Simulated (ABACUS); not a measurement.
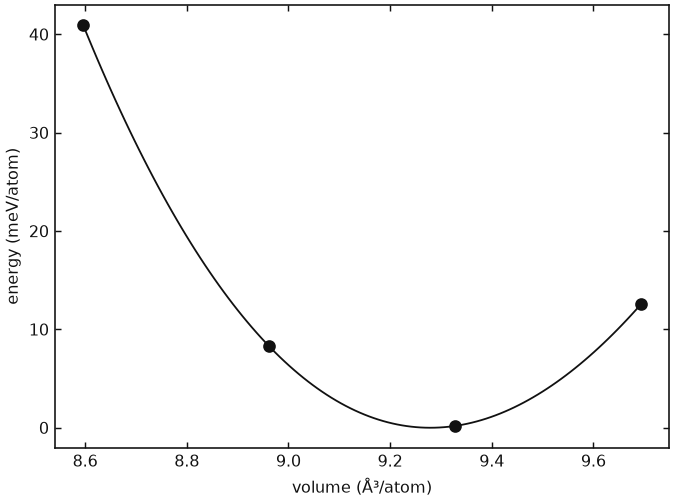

The picture above shows the energy against volume.

How it was computed, with ABACUS 3.10.1: DFT in plane waves or numerical atomic orbitals with pseudopotentials, no spin polarisation; energies at scaled volumes of the given cell, shape and fractions fixed, counted from the fit's minimum, third-order Birch-Murnaghan fit. Level: PBE.

**For which of these solids was it computed?**
A. ZnS, F-43m (No. 216)
B. Ir, Fm-3m (No. 225)
C. BN, R3m (No. 160)

C, BN: energy from 0.19 meV/atom to 40.92 meV/atom, V0 9.279 Å³/atom, B0 232 GPa. The others give: ZnS, energy from 0.07 meV/atom to 34.26 meV/atom, V0 20.2 Å³/atom, B0 69.3 GPa; Ir, energy from 2 meV/atom to 150 meV/atom, V0 14.5 Å³/atom, B0 346 GPa.

For BN, limits of the calculation: shape and atomic fractions are frozen while scaling, which makes layered, chain and framework solids too stiff.

Time and hardware: 13 of the runs behind this (PBE equation of state) took 3.5 to 26 s of wall time each (median 7.7 s), on 4 MPI ranks of AMD EPYC 7R13 (Zen 3) or Intel Xeon Platinum 8488C (Sapphire Rapids). The hosts were shared with other jobs.
